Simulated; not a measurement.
# How the lattice of LiCl takes up heat

LiCl in the cubic space group Fm3̄m, a = 5.150 Å. The phonons behind the curve were computed with PBE by density-functional perturbation theory on 4 × 4 × 4 wavevectors, at the computed lattice constants.

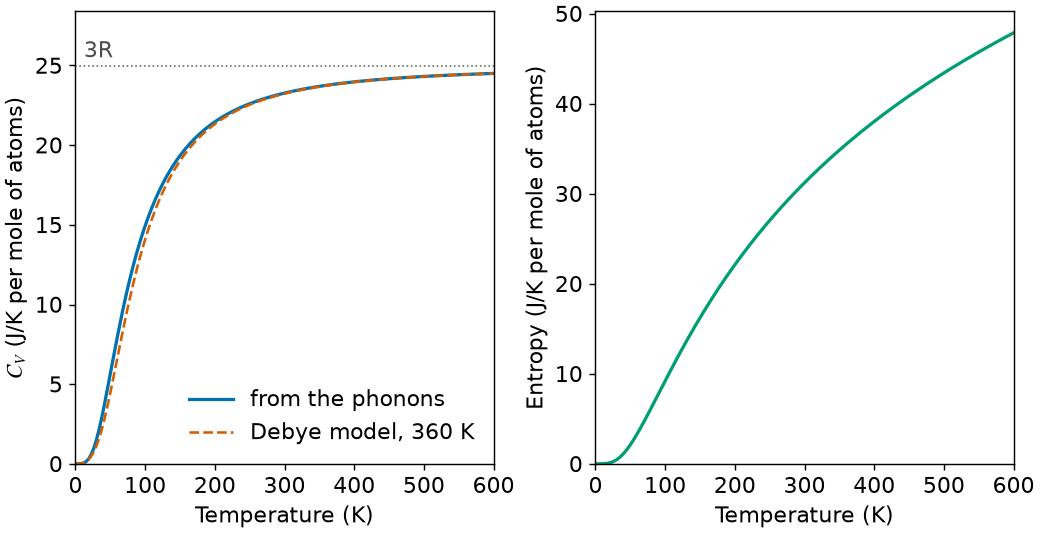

At 300 K the heat capacity is 23.3 J/K per mole of atoms, 93 % of the classical 3R = 24.9. It passes half of the classical value at 83 K. The highest phonon frequency is 388 cm⁻¹, which corresponds to 558 K: far below that temperature the stiffest modes are hardly excited. The dashed line is a Debye model with 360 K, taken from the second moment of the spectrum. It departs most near 64 K, where it is 1.3 J/K lower than the sum over the computed modes. The vibrational entropy at 300 K is 31.2 J/K per mole of atoms. The calculation is harmonic and at constant volume, so a measured heat capacity at constant pressure lies somewhat higher at high temperature.

Cost of the run (DFPT phonons, PBE, LiCl, 2 atoms, k-mesh 8×8×8, cutoff 420 eV, q-mesh 4×4×4): 26 s of wall time on 4 threads of Arm Neoverse V2, shared host.
